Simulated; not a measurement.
**Single-point calculation, with input and output: SrTiO3**

SrTiO3 (Pm-3m, 5 atoms in the cell), computed with DFT PBEsol, scalar-relativistic, plane waves, PAW, spin-polarised.

The structure derives from an entry of the Crystallography Open Database. Figures and captions count atoms from 1; the log counts them from 0 in places.

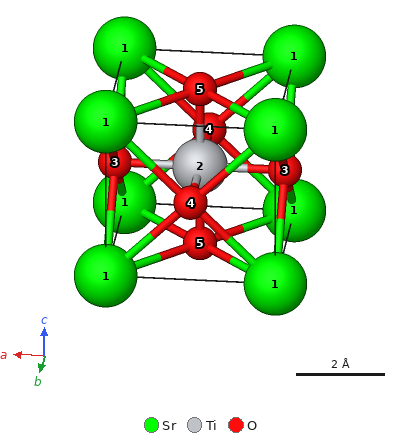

Fig. 1: The structure as given in the input (ball-and-stick view of the cell of the calculation, seen at an oblique angle; atoms are numbered from 1 in the order of the input). An atom can appear more than once, as a periodic image.

The input
```yaml
crystal:
  lattice:
    - [3.905, 0.0, 0.0]
    - [0.0, 3.905, 0.0]
    - [0.0, 0.0, 3.905]
  atoms:
    - { symbol: Sr, position: [0.0, 0.0, 0.0] }
    - { symbol: Ti, position: [0.5, 0.5, 0.5], spin: 1.0 }
    - { symbol: O, position: [0.0, 0.5, 0.5] }
    - { symbol: O, position: [0.5, 0.0, 0.5] }
    - { symbol: O, position: [0.5, 0.5, 0.0] }
basis:
  ecutwfc: 420
kpoints:
  mp_grid: { grid: [6, 6, 6] }
hamiltonian:
  xc: pbesol
scf:
  occupations: { method: gaussian, width: 0.1 }
  lower_state_search: "off"
output:
  forces: true
  stress: true
  eigenvalues: true
  populations: true
magnetization:
  spin_polarized: true
```

Hardware: 2 threads of AMD EPYC (Zen 5), 32 GiB of memory available, shared host.

Command:
```bash
dft run input.yaml --threads 2 --pin off --max-ram 5120MiB --backend cpu --events-out ev --progress --plain --runs-dir out
```

What the program printed
```
Engine: dft, x86_64-unknown-linux-gnu
Pseudopotentials: kind: paw
Pseudopotential: Sr, paw, valence charge 10, recommended cutoff 420 eV (normal), Sr.paw
Pseudopotential: Ti, paw, valence charge 12, recommended cutoff 420 eV (normal), Ti.paw
Pseudopotential: O, paw, valence charge 6, recommended cutoff 420 eV (normal), O.paw
Functional definition: PBEsol
  exchange = pbesol_x
  correlation = pbesol_c
Crystal: 5 atoms, lattice volume = 59.547 Å³
Basis set: ecut = 420 eV, 1189 PW (Γ), exchange–correlation on 54×54×54 points (8 copies of the dense FFT grid, shifted against one another)
Bands: 26, of which v1, the nominal top of the filled ones, is band 20 counted from 1 (19 counted from 0)
Symmetry: 48 space group operations
Space group: Pm-3m (ITA 221), of the structure as read, at distance tolerance 3.9e-5 Å
Magnetic group: BNS 221.92 (UNI 1594), of the structure as read, at distance tolerance 3.9e-5 Å
k-points: 20 of 216
Non-local potential: Sr, projectors of the file, l = 0: 3, l = 1: 2, l = 2: 2
Non-local potential: Ti, projectors of the file, l = 0: 3, l = 1: 2, l = 2: 3, l = 3: 1
Non-local potential: O, projectors of the file, l = 0: 2, l = 1: 2, l = 2: 1
PAW form: soft (Blöchl's): semilocal exchange-correlation on the pseudo side does not see the compensation charge
PAW frozen core: Sr, regenerated for the run's functional, and the local potential with it (the file was generated under x = pbe(κ = 0.804, μ = 0.2195149727645171), c = pbe(β = 0.06672455060314922))
PAW frozen core: Ti, regenerated for the run's functional, and the local potential with it (the file was generated under x = pbe(κ = 0.804, μ = 0.2195149727645171), c = pbe(β = 0.06672455060314922))
PAW frozen core: O, regenerated for the run's functional, and the local potential with it (the file was generated under x = pbe(κ = 0.804, μ = 0.2195149727645171), c = pbe(β = 0.06672455060314922))
PAW one-centre angular grid: Sr, 110 points (default); XC on 64 Gauss nodes
PAW one-centre angular grid: Ti, 590 points (default); XC on 64 Gauss nodes
PAW one-centre angular grid: O, 110 points (default); XC on 64 Gauss nodes
Initial density: superposition of atomic densities (chi_scale 0.1, normalization cell, long waves kept (reshape's long-wave potential 0.00 eV rms))
Starting moments: Σ|m| = 1 μB on 1 of 5 sites
Initial wavefunctions: pseudopotential atomic-orbital guess
Functional: x = pbesol(κ = 0.804, μ = 0.12345679012345678), c = pbesol(β = 0.046)
SCF iter   1: F=—  HF=-7657.331188 eV  |F-HF|=—  |Δ(HF+E_count)|=         —  Δρ=4.77e-2 (↑4.77e-2 ↓3.57e-2)  dr2=1.37e0  dr2_m=5.85e-1  M=0.000 μB ∫|m|=0.220 μB  β_m=0.30  ethr=3.10e-3  ⟨swp⟩=6.9  Hψ=5418  notcnv=0
preconditioner: auto → Resta (q_TF=auto, 2.553 Å⁻¹)  ε∞=5.0  [insulator: Δε(μ)=1.686 eV  Ē_g=13.112 eV  σ=0.100 eV  W_gap=1.00  n_scr=18 (ndim 8)  ℏωp=26.4 eV  f_vac=0.000  D(μ)=0.00/eV (n_scr^D=0)  ε∞_Penn≈5.0]
spin=Collinear: Resta preconditioning applied to the charge; magnetization (m = ρ↑ − ρ↓) channel mixes plain (no charge-response kernel on spin).
SCF iter   2: F=—  HF=-7657.257990 eV  |F-HF|=—  |Δ(HF+E_count)|=   7.32e-2  Δρ=3.28e-2 (↑3.28e-2 ↓2.68e-2)  dr2=6.88e-1  dr2_m=3.06e-1  M=0.000 μB ∫|m|=0.181 μB  β_m=0.30  ethr=3.10e-3  ⟨swp⟩=2.1  Hψ=1538  notcnv=0  defer=72
SCF iter   3: F=—  HF=-7657.184339 eV  |F-HF|=—  |Δ(HF+E_count)|=   7.37e-2  Δρ=2.02e-2 (↑1.52e-2 ↓2.02e-2)  dr2=5.27e-2  dr2_m=1.58e-1  M=0.000 μB ∫|m|=0.154 μB  β_m=0.30  ethr=1.72e-3  ⟨swp⟩=3.0  Hψ=2082  notcnv=0  defer=74
SCF iter   4: F=—  HF=-7657.207826 eV  |F-HF|=—  |Δ(HF+E_count)|=   2.35e-2  Δρ=1.35e-2 (↑1.35e-2 ↓1.20e-2)  dr2=6.94e-3  dr2_m=8.66e-2  M=0.000 μB ∫|m|=0.118 μB  β_m=0.30  ethr=1.32e-4  ⟨swp⟩=2.0  Hψ=1889  notcnv=0  defer=74
SCF iter   5: F=—  HF=-7657.221308 eV  |F-HF|=—  |Δ(HF+E_count)|=   1.35e-2  Δρ=9.52e-3 (↑9.52e-3 ↓9.18e-3)  dr2=2.13e-3  dr2_m=4.68e-2  M=0.000 μB ∫|m|=0.094 μB  β_m=0.30  ethr=1.73e-5  ⟨swp⟩=1.8  Hψ=1329  notcnv=0  defer=74
SCF iter   6: F=—  HF=-7657.228882 eV  |F-HF|=—  |Δ(HF+E_count)|=   7.57e-3  Δρ=7.02e-3 (↑7.02e-3 ↓6.74e-3)  dr2=5.53e-4  dr2_m=2.56e-2  M=0.000 μB ∫|m|=0.075 μB  β_m=0.30  ethr=5.33e-6  ⟨swp⟩=2.3  Hψ=1328  notcnv=0  defer=74
SCF iter   7: F=—  HF=-7657.232870 eV  |F-HF|=—  |Δ(HF+E_count)|=   3.99e-3  Δρ=5.09e-3 (↑5.09e-3 ↓5.08e-3)  dr2=2.69e-5  dr2_m=1.41e-2  M=0.000 μB ∫|m|=0.060 μB  β_m=0.30  ethr=1.38e-6  ⟨swp⟩=2.0  Hψ=1633  notcnv=0  defer=74
Mixer restart at iter 7: flushing history
spin-set hold released at iteration 7 (site moments contracting): the magnetisation degrees of freedom join the quasi-Newton model from the next iteration; the mixer history was flushed
SCF iter   8: F=—  HF=-7657.234976 eV  |F-HF|=—  |Δ(HF+E_count)|=   2.11e-3  Δρ=3.80e-3 (↑3.80e-3 ↓3.78e-3)  dr2=1.65e-5  dr2_m=7.84e-3  M=0.000 μB ∫|m|=0.048 μB  β_m=0.65  ethr=6.71e-8  ⟨swp⟩=2.4  Hψ=1878  notcnv=0  defer=73
SCF iter   9: F=—  HF=-7657.237736 eV  |F-HF|=—  |Δ(HF+E_count)|=   2.76e-3  Δρ=3.38e-4 (↑3.22e-4 ↓3.38e-4)  dr2=8.09e-7  dr2_m=5.92e-5  M=0.000 μB ∫|m|=0.008 μB  β_m=0.82  ethr=4.12e-8  ⟨swp⟩=3.2  Hψ=2250  notcnv=0  defer=73
SCF iter  10: F=—  HF=-7657.238403 eV  |F-HF|=—  |Δ(HF+E_count)|=   6.67e-4  Δρ=1.23e-4 (↑1.23e-4 ↓9.45e-5)  dr2=1.22e-6  dr2_m=6.27e-6  M=0.000 μB ∫|m|=0.003 μB  β_m=0.91  ethr=2.02e-9  ⟨swp⟩=3.0  Hψ=2133  notcnv=0  defer=73
SCF iter  11: F=—  HF=-7657.238408 eV  |F-HF|=—  |Δ(HF+E_count)|=   5.39e-6  Δρ=6.64e-5 (↑5.44e-5 ↓6.64e-5)  dr2=8.63e-6  dr2_m=4.00e-8  M=0.000 μB ∫|m|=0.000 μB  β_m=0.91  ethr=2.02e-9  ⟨swp⟩=2.6  Hψ=1974  notcnv=0  defer=72
iter 12 did not close the SCF: its close was put off for a magnetic moment that had not settled (scf_convergence_deferred on its scf_iter line)
SCF iter  12: F=-7657.238406 eV  HF=-7657.238406 eV  |F-HF|=4.40e-8  |Δ(HF+E_count)|=   1.62e-6  Δρ=8.65e-6 (↑8.65e-6 ↓3.88e-6)  dr2=5.75e-8  dr2_m=7.65e-9  M=0.000 μB ∫|m|=0.000 μB  β_m=0.90  ethr=2.50e-10  ⟨swp⟩=10.6  Hψ=5408  notcnv=0
iter 13 did not close the SCF: its close was put off for a magnetic moment that had not settled (scf_convergence_deferred on its scf_iter line)
SCF iter  13: F=-7657.238406 eV  HF=-7657.238406 eV  |F-HF|=4.79e-10  |Δ(HF+E_count)|=   3.44e-9  Δρ=1.84e-6 (↑6.16e-7 ↓1.84e-6)  dr2=1.19e-9  dr2_m=4.54e-10  M=0.000 μB ∫|m|=0.000 μB  β_m=0.87  ethr=1.44e-10  ⟨swp⟩=2.4  Hψ=3107  notcnv=0
SCF iter  14: F=-7657.238406 eV  HF=-7657.238406 eV  |F-HF|=3.09e-11  |Δ(HF+E_count)|=  1.82e-10  Δρ=2.52e-7 (↑2.52e-7 ↓2.13e-7)  dr2=7.83e-11  dr2_m=1.39e-11  M=0.000 μB ∫|m|=0.000 μB  ethr=2.97e-12  ⟨swp⟩=1.0  Hψ=2851  notcnv=0
WARN: the starting moments were not kept: the SCF closed with an absolute magnetisation of 2.7e-6 μB, where they sum to 1 μB in size (1 site). That is at most 0.1 of that sum. Measured as dr2_m measures the in/out step, that magnetisation stands 9.6e-13 eV from none, at or under the dr2_threshold of 1.0e-7 eV: it is no larger than a step whose dr2_m would equal this threshold. The system may hold no moment; this SCF shows only that its start led to no more than that. To try another start: raise the starting moments (crystal.atoms[].spin, magnetization.per_species, magnetization.initial_magnetization, or on a non-collinear deck that types none of these the spinor_matrix: blocks that start its atoms; where the total moment is fixed, keep their sum and leave initial_magnetization as it is; typed ones take the place of any that the run laid by itself, positive ones on a crystal's lanthanoids without a Hubbard term where scf.initial_density.shell_occupations: [] is typed) or, if the notice of its spin-set hold's release reads "site moments contracting" or "site moments show no strong build", lengthen the hold (scf.mixing.spin_hold: { on: { confirm: 4 } }). Each may lead to a state that holds a moment. A second SCF, from the converged charge density, with the starting moments and any scf.initial_density.shell_occupations laid on it anew, would have followed, and was not run: the deck does not ask for one (magnetization.retry_lost_moments is false, the default). To let it run, set magnetization.retry_lost_moments: true and run the deck again, where that key's refused combinations let it; where memory then withholds it, that run's warning says so.
SCF 1 converged in 14 iterations: F = -7657.238406 eV  dr2 = 7.83e-11
  greatest PAW one-centre occupation: 0.999 electrons in one spin orbital (limit 2), on the Ti atom at site 1 (counted from 0), in its partial waves of l = 0
```

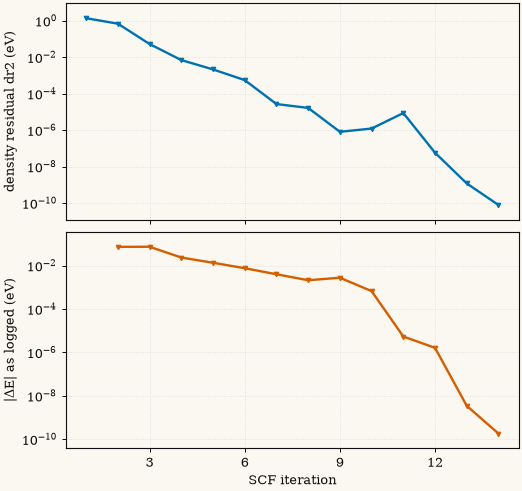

Fig. 2: Convergence of the self-consistent field: density residual dr2 and size of the energy change against the SCF iteration. The residual comes down, with one marked jump up, by a factor of about 7, at step 11.

```
SCF converged after 14 iterations
Magnetization: 0.0000 μB (20.0000 up, 20.0000 down)
Absolute magnetization: 0.0000 μB (∫|ρ↑−ρ↓|, with the PAW one-centre terms)
Spin contamination: 0.0000 ħ² per cell (⟨S²⟩ above its minimum at these occupations)
Per-site moments (μB) at R_I (Å): [(1.0571434191796327e-7, 1.1390164419700555), (-3.973401390371477e-7, 0.80540625), (-1.4046017942230634e-7, 0.80540625), (-1.404601794208962e-7, 0.80540625), (-1.4046017941171896e-7, 0.80540625)]
Free energy (F): -7657.238406 eV
Harris-Foulkes:  -7657.238406 eV  (|F-HF|=3.09e-11)
Internal energy: -7657.238406 eV  (E = F + TS)
E sigma→0 (E₀):  -7657.238406 eV
Fermi energy:    10.769550 eV
--- Per-component energies (eV) ---
  E_band       = -208.167528
  E_kinetic    = 1044.935377
  E_local      = -2380.549534  (includes V_loc(G=0)·N_el)
  E_nonlocal   = 351.396557
  E_hartree    = 829.611741
  E_xc         = -490.686155
  E_vxc        = -568.567937  (∫ρ·V_xc dr)
  E_paw        = -4121.031282  (= ΣΔE_a)
  E_vpaw       = -314.612726  (= ΣTr[D̂ρ^β])
  E_aug_tail   = 0.007536  (compensation charges beyond the density's cutoff)
  E_ewald      = -2891.302241
  E_core_change = 0.379595  (= ΣΔE_core)
  E_smearing   = -0.000000  (= −TS)
  E_closure    = 0.000000  (closes the sum)
  Σ components = -7657.238406   (vs F -7657.238406, Δ=0.00e0)
--- Forces (eV/Å), atoms counted from 1 ---
  atom   1  Sr     0.00000000    -0.00000000     0.00000000
  atom   2  Ti     0.00000000     0.00000000     0.00000000
  atom   3  O      0.00000000     0.00000000    -0.00000000
  atom   4  O     -0.00000000    -0.00000000     0.00000000
  atom   5  O      0.00000000     0.00000000    -0.00000000
  max |Σ_I F_I| component: 6.55e-29 eV/Å
--- Stress (GPa, compression-positive) ---
       -1.942648      -0.000000       0.000000
        0.000000      -1.942648       0.000000
        0.000000      -0.000000      -1.942648
  P = ⅓ Tr σ = -1.9426 GPa (-19.426 kbar)
--- Band table (eV; the first three rows and the last of 40) ---
  k-point 0 ↑: bands = ["-46.2780", "-22.7271", "-22.6567", "-22.6567", "-22.6567", "-7.4978", "-6.4923", "-6.4923", "-4.7507", "-4.7507", "-4.7507", "7.0085", "7.0085", "7.0085", "8.6634", "8.6634", "8.6634", "9.5052", "9.5052", "9.5052", "11.6852", "11.6852", "11.6852", "14.2312", "14.2312", "15.1643"]
  k-point 1 ↑: bands = ["-46.2777", "-22.7613", "-22.6559", "-22.6559", "-22.6344", "-7.5145", "-6.4846", "-6.4821", "-4.7384", "-4.7384", "-4.5745", "6.6554", "6.9895", "6.9895", "8.3180", "8.3180", "8.4280", "8.7371", "9.3533", "9.3533", "11.7269", "12.2737", "12.2737", "14.2379", "14.9683", "15.6121"]
  k-point 2 ↑: bands = ["-46.2770", "-22.8115", "-22.6543", "-22.6543", "-22.6076", "-7.6365", "-6.4615", "-6.3005", "-4.7136", "-4.7136", "-4.2833", "5.9047", "6.9680", "6.9680", "7.7076", "7.7372", "7.7372", "8.0174", "9.1863", "9.1863", "11.8134", "13.2260", "13.2260", "14.2452", "16.0007", "16.6096"]
  k-point 19 ↓: bands = ["-46.2741", "-22.7225", "-22.7225", "-22.7225", "-22.6636", "-6.1203", "-6.1203", "-6.1203", "-5.0295", "-5.0295", "-5.0295", "5.1718", "5.6691", "5.6691", "6.0860", "6.0860", "6.0860", "9.8537", "9.8537", "9.8537", "14.3488", "14.3488", "14.3488", "16.7487", "16.7487", "16.7487"]
--- Löwdin populations: 5 sites ---
  site symbol       q [e]    m [muB]
     0     Sr      8.2759     0.0000
     1     Ti     10.8315    -0.0000
     2      O      6.8547     0.0000
     3      O      6.8547     0.0000
     4      O      6.8547     0.0000
  spilling = 0.008216 (of n_electrons = 40.000000)
```

File populations.tsv
```
# site	symbol	l	j	q_up	q_dn
# orbitals = lowdin
# n_electrons = 40.000000
# spilling = 0.008216
0	Sr	0_4S	-	0.977959	0.977959
0	Sr	0_5S	-	0.172843	0.172843
0	Sr	1_4P	-	2.987144	2.987144
1	Ti	0_3S	-	0.955118	0.955118
1	Ti	0_4S	-	0.250532	0.250532
1	Ti	1_3P	-	2.993705	2.993705
1	Ti	2_3D	-	1.216380	1.216381
2	O	0_2S	-	0.891495	0.891495
2	O	1_2P	-	2.535841	2.535841
3	O	0_2S	-	0.891495	0.891495
3	O	1_2P	-	2.535841	2.535841
4	O	0_2S	-	0.891495	0.891495
4	O	1_2P	-	2.535841	2.535841
```

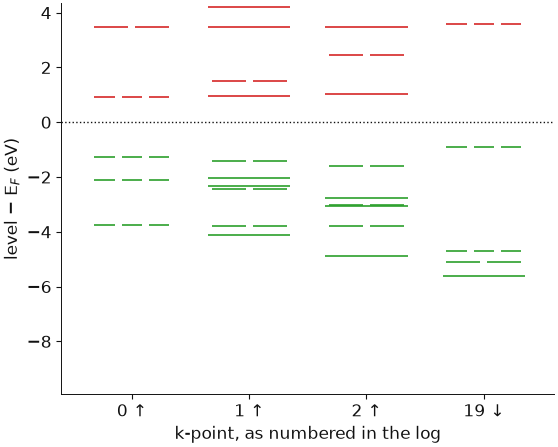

Fig. 3: Kohn–Sham levels near the Fermi level (dotted) at the few k-points that the log prints; levels within 0.02 eV of each other stand side by side. Among these points the highest filled and lowest empty levels are 1.83 eV apart, which is the gap on the mesh.

Summary

```json
{"quantity": "outcome", "value": "converged"}
{"quantity": "space group (tolerance 0.01 Å)", "value": "Pm-3m (221)"}
{"quantity": "electrons treated", "value": "40"}
{"quantity": "free energy", "value": "−7657.2384 eV"}
{"quantity": "Fermi energy", "value": "10.770 eV"}
{"quantity": "gap on the k-point mesh", "value": "1.83 eV"}
{"quantity": "net moment of the cell", "value": "0.00 μB"}
{"quantity": "integrated absolute moment", "value": "0.00 μB"}
{"quantity": "pressure", "value": "−1.94 GPa"}
{"quantity": "largest force (length of the vector)", "value": "under 0.001 eV/Å"}
{"quantity": "wall time", "value": "1.2 s (CPU time 2.1 s)"}
{"quantity": "peak memory", "value": "0.42 GiB"}
```

Remarks

The program warns: some starting moments were not kept.
